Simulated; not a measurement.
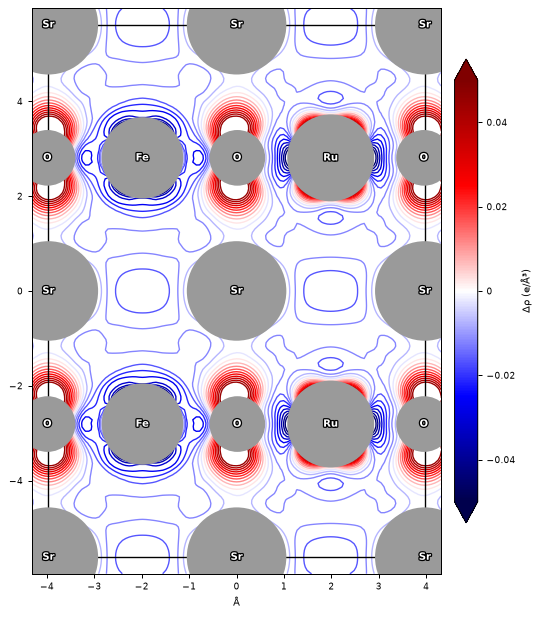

The picture shows: Sr₂FeRuO₆. Density of the crystal less the densities of its Sr sublattice and of the rest (Fe, Ru and O), each computed alone with the atoms in place (the rest with spin, the Sr sublattice without): a map on the (110) plane of the conventional cell, with grey discs over the atomic cores. Cores are masked to 1.0 Å (Sr), 0.9 Å (Fe), 0.9 Å (Ru) and 0.6 Å (O).

Space group Fm-3m; not relaxed (largest force 0.3 eV/Å); the calculation finds a residual pressure of about −2 GPa at this fixed cell; spin-polarised. Net moment 2.0 μB in the 10-atom cell of the calculation; other magnetic orders weren't tried. The cell comes from a database of computed structures, not from a measurement.

Method: DFT PBE, scalar-relativistic, plane waves, PAW.

In a PAW calculation such maps are meaningful between the atoms, not at the nuclei.

```xyz
40
Lattice="7.9426 0.0000 0.0000 0.0000 7.9426 0.0000 0.0000 0.0000 7.9426" Properties=species:S:1:pos:R:3 pbc="T T T"
Sr    1.9857    1.9857    1.9857
Sr    5.9570    5.9570    1.9857
Sr    5.9570    1.9857    5.9570
Sr    1.9857    5.9570    5.9570
Sr    5.9570    1.9857    1.9857
Sr    1.9857    5.9570    1.9857
Sr    1.9857    1.9857    5.9570
Sr    5.9570    5.9570    5.9570
Fe    0.0000    0.0000    0.0000
Fe    3.9713    3.9713    0.0000
Fe    3.9713    0.0000    3.9713
Fe    0.0000    3.9713    3.9713
Ru    3.9713    0.0000    0.0000
Ru    0.0000    3.9713    0.0000
Ru    0.0000    0.0000    3.9713
Ru    3.9713    3.9713    3.9713
O     3.9713    0.0000    1.9691
O     0.0000    3.9713    1.9691
O     0.0000    0.0000    5.9404
O     3.9713    3.9713    5.9404
O     0.0000    0.0000    2.0022
O     3.9713    3.9713    2.0022
O     3.9713    0.0000    5.9735
O     0.0000    3.9713    5.9735
O     0.0000    2.0022    0.0000
O     3.9713    5.9735    0.0000
O     3.9713    2.0022    3.9713
O     0.0000    5.9735    3.9713
O     3.9713    1.9691    0.0000
O     0.0000    5.9404    0.0000
O     0.0000    1.9691    3.9713
O     3.9713    5.9404    3.9713
O     2.0022    0.0000    0.0000
O     5.9735    3.9713    0.0000
O     5.9735    0.0000    3.9713
O     2.0022    3.9713    3.9713
O     5.9404    0.0000    0.0000
O     1.9691    3.9713    0.0000
O     1.9691    0.0000    3.9713
O     5.9404    3.9713    3.9713
```

How does charge move when the Sr sublattice is put in?

Over the whole cell, outside the masked cores, the largest gain lies at the edge of the masked core of O, and the largest loss lies at the edge of the masked core of Ru. About 0.5 e is rearranged for each Sr atom. By Bader's partition Sr carries +1.61 e, so it gives electrons to the rest.

What is E(crystal) − E(Sr sublattice) − E(rest) for each Sr atom?

E(crystal) − E(Sr sublattice) − E(rest) is −8.5 eV for each Sr atom (negative: bound). The references are the frozen sublattices, not the elements, so this isn't a formation energy. A moment in a sublattice run without spin would make it less negative.

Run times: 93 s (whole crystal), 65 s (the rest) and 4.5 s (sublattice Sr), on 2 threads of Arm Neoverse N1, with other jobs on the host.
